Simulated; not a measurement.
**Ba2YOsO6 (Fm-3m): relaxation of cell and ions in Python**

What cell does Ba2YOsO6 (Fm-3m) relax to? A script is to give a relaxation of cell and ions; the system is Ba2YOsO6 (Fm-3m).

Program: the Python package of the program. Level of theory: DFT PBEsol, plane waves, PAW. These are calculated values, not measurements.

**1. Starting point**

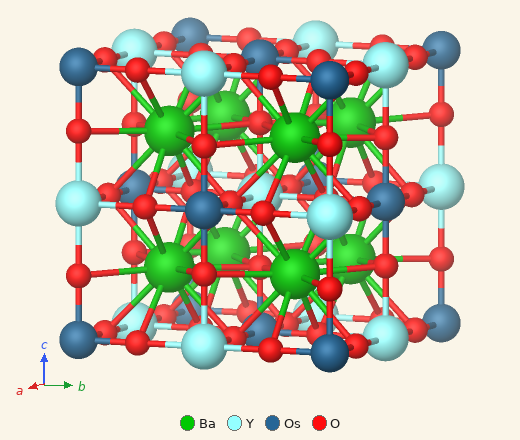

The structure that the script starts from, seen slightly off an axis (barium green, yttrium teal, osmium blue, oxygen red). The cell is the conventional one. Atoms on cell faces are repeated.

Input file POSCAR_ba2yoso6:

```text
Ba2YOsO6
1.0
   0.00000000    4.23369000    4.23369000
   4.23369000    0.00000000    4.23369000
   4.23369000    4.23369000    0.00000000
Ba Y Os O
2 1 1 6
Direct
   0.75000000    0.75000000    0.75000000
   0.25000000    0.25000000    0.25000000
   0.50000000    0.50000000    0.50000000
   0.00000000    0.00000000    0.00000000
   0.76502200    0.76502200    0.23497800
   0.23497800    0.76502200    0.23497800
   0.76502200    0.23497800    0.23497800
   0.23497800    0.23497800    0.76502200
   0.76502200    0.23497800    0.76502200
   0.23497800    0.76502200    0.76502200
```

**2. The script**

The input, run_vcrelax.py:

```python
import dft
from ase import Atoms
from ase.io import write
from ase.io import read
from ase.neighborlist import neighbor_list
import numpy as np

def edges_and_angles(cell):
    cell = np.asarray(cell)
    a, b, c = np.linalg.norm(cell, axis=1)
    cosines = cell[1] @ cell[2] / (b * c), cell[0] @ cell[2] / (a * c), cell[0] @ cell[1] / (a * b)
    return (a, b, c, *np.degrees(np.arccos(cosines)))


def main() -> None:
    atoms = read("POSCAR_ba2yoso6", format="vasp")
    xtal = dft.Crystal.from_ase(atoms)

    job = (
        xtal.calculation()
        .functional("pbesol")
        .basis(38 * dft.Ry)
        .kpoints(6, 6, 6)
        .occupations("Marzari-Vanderbilt", width=0.1)
        .relax(force_tolerance=0.05, cell=True)
    )
    steps = []


    def collect(event):
        if event["event"] == "relax_step":
            steps.append(event["data"])


    res = job.session().plan().execute(on_event=collect)
    summary = res.report
    print("step   energy (eV)     max comp. (eV/A)   P (GPa)  SCF")
    for s in steps:
        print(f"{s['step']:4d} {s['lagrangian_ev']:15.5f} {s['allowed_force_max_ev_ang']:12.4f} {s['pressure_gpa']:10.3f} {s['n_scf']:5d}")

    first, last = steps[0], steps[-1]
    symbols = [site.symbol for site in res.lattice.sites]
    print(f"energy gained {first['lagrangian_ev'] - last['lagrangian_ev']:.4f} eV in {len(steps) - 1} steps")
    for label, vectors in (("before", first["cell_ang"]), ("after", res.lattice.cell_ang)):
        print(label, "a b c (A) {:.4f} {:.4f} {:.4f}  angles {:.2f} {:.2f} {:.2f}".format(*edges_and_angles(vectors)), f" V = {abs(np.linalg.det(vectors)):.3f} A^3")
    print("final stress xx yy zz (GPa, compression positive):", np.round(np.diag(summary["stress_gpa"]), 3) + 0.0)

    change = np.array(last["positions_ang"]) @ np.linalg.inv(last["cell_ang"]) - np.array(first["positions_ang"]) @ np.linalg.inv(first["cell_ang"])
    moved = np.linalg.norm(change @ np.array(last["cell_ang"]), axis=1)
    print("displacement within the cell, strain taken out (A):", " ".join(f"{s}:{d:.3f}" for s, d in zip(symbols, moved)))

    print("relaxed fractional positions")
    for site in res.lattice.sites:
        print(f"  {site.symbol:2s}", " ".join(f"{v % 1:8.5f}" for v in np.round(site.position_frac, 5)))

    relaxed = Atoms(symbols, positions=[site.position_ang for site in res.lattice.sites], cell=res.lattice.cell_ang, pbc=True)
    write("relaxed.extxyz", relaxed, format="extxyz")

    final = Atoms(symbols, positions=last["positions_ang"], cell=res.lattice.cell_ang, pbc=True)
    i, j, d = neighbor_list("ijd", final, 4.5)
    print("neighbours within 1.15 times the shortest distance of each atom (A)")
    for atom in range(len(final)):
        near = [m for m in np.argsort(d) if i[m] == atom]
        shell = [m for m in near if d[m] < 1.15 * d[near[0]]]
        print(f"{symbols[atom]}{atom} ({len(shell)}):", ", ".join(f"{symbols[j[m]]} {d[m]:.3f}" for m in shell))

    print("%-22s %14.5f eV" % ("F = E - TS", summary["free_energy_ev"]))
    print("%-22s %14.5f eV" % ("E", summary["internal_energy_ev"]))
    print("%-22s %14.5f eV" % ("Harris-Foulkes", summary["harris_foulkes_ev"]))
    print("%-22s %14.5f eV" % ("Fermi level", summary["fermi_energy_ev"]))


if __name__ == "__main__":
    main()
```

**3. The calls as engine input**

The package turns the script's settings into the engine's input:

```yaml
crystal:
  lattice:
    - [0.0, 4.23369, 4.23369]
    - [4.23369, 0.0, 4.23369]
    - [4.23369, 4.23369, 0.0]
  atoms:
    - { symbol: Ba, position: [0.75, 0.75, 0.75] }
    - { symbol: Ba, position: [0.25, 0.25, 0.25] }
    - { symbol: "Y", position: [0.5, 0.5, 0.5] }
    - { symbol: Os, position: [0.0, 0.0, 0.0] }
    - { symbol: O, position: [0.765022, 0.765022, 0.23497800000000005] }
    - { symbol: O, position: [0.234978, 0.765022, 0.234978] }
    - { symbol: O, position: [0.765022, 0.234978, 0.234978] }
    - { symbol: O, position: [0.234978, 0.234978, 0.765022] }
    - { symbol: O, position: [0.765022, 0.23497800000000005, 0.765022] }
    - { symbol: O, position: [0.23497800000000005, 0.765022, 0.765022] }
basis:
  ecutwfc: 517.016338673772
kpoints:
  mp_grid:
    grid: [6, 6, 6]
hamiltonian:
  xc: pbesol
scf:
  occupations:
    method: cold
    width: 0.1
relax:
  f_tol: 0.05
  cell: {}
```

**4. Running it**

Started as:

```console
$ python run_vcrelax.py
```

Output:

```text
step   energy (eV)     max comp. (eV/A)   P (GPa)  SCF
   1    -30146.42997       0.4136     -8.745     7
   2    -30146.60232       0.4178      5.133     7
   3    -30146.69262       0.0684     -0.628     5
   4    -30146.69388       0.0166     -0.073     4
   5    -30146.69391       0.0001     -0.000     4
   6    -30146.69334       0.0001      0.005     4
energy gained 0.2634 eV in 5 steps
before a b c (A) 5.9873 5.9873 5.9873  angles 60.00 60.00 60.00  V = 151.770 A^3
after a b c (A) 5.8663 5.8663 5.8663  angles 60.00 60.00 60.00  V = 142.747 A^3
final stress xx yy zz (GPa, compression positive): [0.005 0.005 0.005]
displacement within the cell, strain taken out (A): Ba:0.000 Ba:0.000 Y:0.000 Os:0.000 O:0.002 O:0.002 O:0.002 O:0.002 O:0.002 O:0.002
relaxed fractional positions
  Ba  0.75000  0.75000  0.75000
  Ba  0.25000  0.25000  0.25000
  Y   0.50000  0.50000  0.50000
  Os  0.00000  0.00000  0.00000
  O   0.76527  0.76527  0.23473
  O   0.23473  0.76527  0.23473
  O   0.76527  0.23473  0.23473
  O   0.23473  0.23473  0.76527
  O   0.76527  0.23473  0.76527
  O   0.23473  0.76527  0.76527
neighbours within 1.15 times the shortest distance of each atom (A)
Ba0 (12): O 2.936, O 2.936, O 2.936, O 2.936, O 2.936, O 2.936, O 2.936, O 2.936, O 2.936, O 2.936, O 2.936, O 2.936
Ba1 (12): O 2.936, O 2.936, O 2.936, O 2.936, O 2.936, O 2.936, O 2.936, O 2.936, O 2.936, O 2.936, O 2.936, O 2.936
Y2 (6): O 2.201, O 2.201, O 2.201, O 2.201, O 2.201, O 2.201
Os3 (6): O 1.947, O 1.947, O 1.947, O 1.947, O 1.947, O 1.947
O4 (2): Os 1.947, Y 2.201
O5 (2): Os 1.947, Y 2.201
O6 (2): Os 1.947, Y 2.201
O7 (2): Os 1.947, Y 2.201
O8 (2): Os 1.947, Y 2.201
O9 (2): Os 1.947, Y 2.201
F = E - TS               -30146.69334 eV
E                        -30146.69189 eV
Harris-Foulkes           -30146.69334 eV
Fermi level                  12.30163 eV
```

It took 57 s on 1 thread of Arm Neoverse V1, shared host; peak memory 0.67 GiB.

It wrote relaxed.extxyz:

```xyz
10
Lattice="1.1838778458555727e-33 4.148067318583185 4.148067318583185 4.148067318583185 3.400364679990178e-33 4.148067318583185 4.148067318583185 4.148067318583185 1.0445512667435958e-33" Properties=species:S:1:pos:R:3 pbc="T T T"
Ba       6.22210098       6.22210098       6.22210098
Ba       2.07403366       2.07403366       2.07403366
Y        4.14806732       4.14806732       4.14806732
Os      -0.00000000      -0.00000000      -0.00000000
O        4.14806732       4.14806732       6.34877119
O        4.14806732       1.94736345       4.14806732
O        1.94736345       4.14806732       4.14806732
O        4.14806732       4.14806732       1.94736345
O        4.14806732       6.34877119       4.14806732
O        6.34877119       4.14806732       4.14806732
```

**5. Size and end state of the run**

From the engine's report, whether the script printed it or not:

```csv
item,value
SCF cycles in all,31
k-points solved,16
plane waves,3839
bands,52
valence electrons,83
free energy (eV),-30146.69334
Fermi level (eV),12.302
pressure (GPa; positive when compressed),0.00
```

**6. The relaxation, step by step**

The steps of the relaxation:

| step | energy from step 1 (eV/cell) | largest force component (eV/Å) | pressure (GPa) | volume (Å³) |
| --- | --- | --- | --- | --- |
| 1 | 0.0000 | 0.4136 | -8.75 | 151.77 |
| 2 | -0.1723 | 0.4178 | 5.13 | 138.08 |
| 3 | -0.2626 | 0.0684 | -0.63 | 143.26 |
| 4 | -0.2639 | 0.0166 | -0.07 | 142.80 |
| 5 | -0.2639 | 0.0001 | 0.00 | 142.75 |
| 6 | -0.2634 | 0.0001 | 0.00 | 142.75 |

Step 1 is the start. Step 6 repeats the geometry before it on a plane-wave basis chosen anew for that cell, so its energy need not be comparable with the rows above.

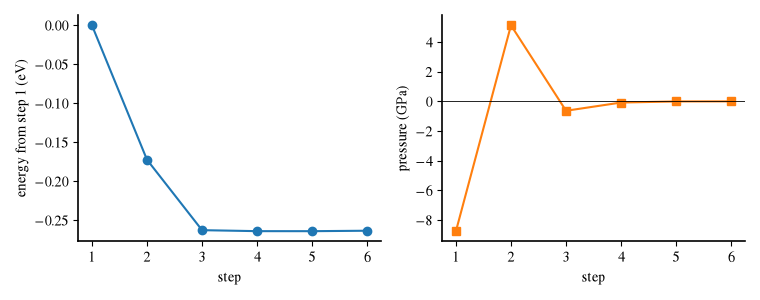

Energy and pressure along the relaxation.

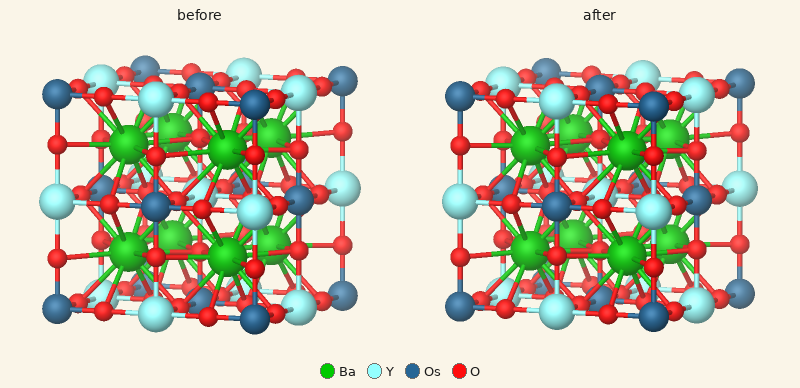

Before and after, at one scale.

Lengths and angles in the start's conventional setting:

|  | before | after | change |
| --- | --- | --- | --- |
| a (Å) | 8.467 | 8.296 | -2.0 % |
| b (Å) | 8.467 | 8.296 | -2.0 % |
| c (Å) | 8.467 | 8.296 | -2.0 % |
| volume (Å³/atom) | 15.18 | 14.27 | -5.9 % |
| shortest distance (Å) | 1.990 | 1.947 | -2.1 % |
| space group (0.01 Å) | Fm-3m | Fm-3m | same |

Forces and stress were held to the start's 48 operations: a distortion of lower symmetry was not tested.

**7. Results**

| quantity | value |
| --- | --- |
| free energy | -30146.6933 eV (-3014.6693 eV/atom) |
| moves of the relaxation | 4 |
| energy gained (ahead of the last change of basis) | 26.4 meV/atom |
| last largest force component | 0.0001 eV/Å |
| relaxed conventional cell | a = 8.296 Å, b = 8.296 Å, c = 8.296 Å, α = 90.00°, β = 90.00°, γ = 90.00° |
| space group at the end | Fm-3m |

**Reading.** The volume shrank by 5.9 % over 4 moves, and the space group stayed Fm-3m. What to keep in mind:
- The cell holds an odd number of electrons and is run without spin, so a magnetic state may lie lower.
- For a metal this k-point mesh is coarse: on a finer one energies can move by several to tens of meV an atom and pressures by half a GPa or more, differences at one mesh by less.
- Only differences from the Fermi energy are physical; the zero of the scale is a convention.
- Energies along a relaxation are free energies. Rows at an unchanged volume are solved on a plane-wave basis chosen afresh for that cell, so the energy jumps there and such rows are no steps of the walk.
- Edges and angles that the script prints are those of the cell as typed, here a primitive one.
- Spin-orbit coupling, which matters for elements this heavy, is left out.
- This cell is a computed structure, which may not be the phase found in nature.
